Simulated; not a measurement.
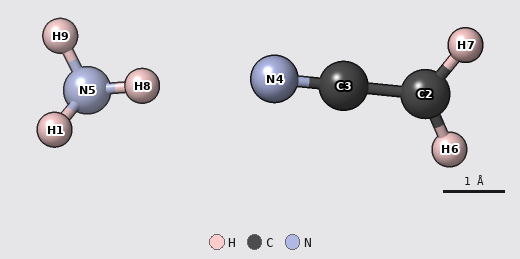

Figure 1. The structure (ball-and-stick view, seen at a tilt; atoms are numbered from 1 in the order of the input). Bond lengths as drawn: C–C 1.38 Å, C–H 1.08 Å, C–N 1.16 Å and H–N 1.01 Å.

**Single-point calculation, with input and output: C2H5N2**

System: C2H5N2, multiplicity 2.
Method: UKS SPW92 (LDA)/def2-TZVPP.

The geometry is the product side of a reaction. The reaction was set up to form H1–N5 and to break H1–C2 (atoms counted from 1 in the order of the input); sticks are drawn by distance alone. The geometry comes from this level: PBE0-D4/def2-TZVP.

### Input
```yaml
crystal:
  periodic: [false, false, false]
  atoms:
    - {symbol: H, position_ang: [0.228268, -0.618213, 3.346924]}
    - {symbol: C, position_ang: [0.237088, -0.016318, -2.815262]}
    - {symbol: C, position_ang: [0.358984, 0.212376, -1.463614]}
    - {symbol: N, position_ang: [0.461621, 0.405229, -0.320524]}
    - {symbol: N, position_ang: [-0.565176, -0.292296, 2.808555]}
    - {symbol: H, position_ang: [0.284047, -1.026290, -3.198403]}
    - {symbol: H, position_ang: [0.091100, 0.813201, -3.493198]}
    - {symbol: H, position_ang: [-0.215082, -0.042525, 1.889508]}
    - {symbol: H, position_ang: [-0.880849, 0.564835, 3.245915]}
basis:
  gaussian: {orbitals: def2-TZVPP}
magnetization: {spin_polarized: true, initial_magnetization: 1}
hamiltonian: {xc: lda}
```

Launched with:
```bash
dft run in.yaml --threads 4 --pin off --events-out ev --progress --plain --max-ram 9574MiB
```

### The program's output
```
Functional definition: SPW92
  name "SPW92"
  cite "Dirac, Proc. Camb. Phil. Soc. 26, 376 (1930) doi:10.1017/S0305004100016108"
  cite "Slater, Phys. Rev. 81, 385 (1951) doi:10.1103/PhysRev.81.385"
  cite "Perdew & Wang, Phys. Rev. B 45, 13244 (1992) doi:10.1103/PhysRevB.45.13244"
  exchange = slater_x
  correlation = pw_c
965 factors; their error is unknown
mean field evaluation 1: about -5076.0251 eV, gradient 6.1e1 eV
mean field evaluation 2: about -5007.6169 eV, gradient 1.0e2 eV
mean field evaluation 4: about -5089.2405 eV, gradient 1.7e1 eV
mean field evaluation 8: about -5090.5790 eV, gradient 8.8e-1 eV
mean field evaluation 16: about -5090.5665 eV, gradient 5.9e-3 eV
mean field evaluation 32: about -5090.5324 eV, gradient 7.8e-1 eV
mean field -5090.56649538 eV, -187.0748681953 hartree, gradient 5.0e-6 eV, S^2 0.754722; 3 other end points of the search recorded, 0 dependent functions left out
reference -5090.56653042 eV, -187.0748694830 hartree; 16, 15 occupied and 178, 179 virtual orbitals, 965 factors
Total energy: -5090.56653042 eV, -187.0748694830 hartree
```

### Summary

- outcome: converged
- total energy: −5090.5665 eV
- ⟨S²⟩: 0.755
- SCF solution under orbital rotations: stable
- hardware: 4 threads of Arm Neoverse V1, 23 GiB of memory available, shared host
- wall time: 1.9 s (CPU time 6.6 s)
- peak memory: 0.41 GiB
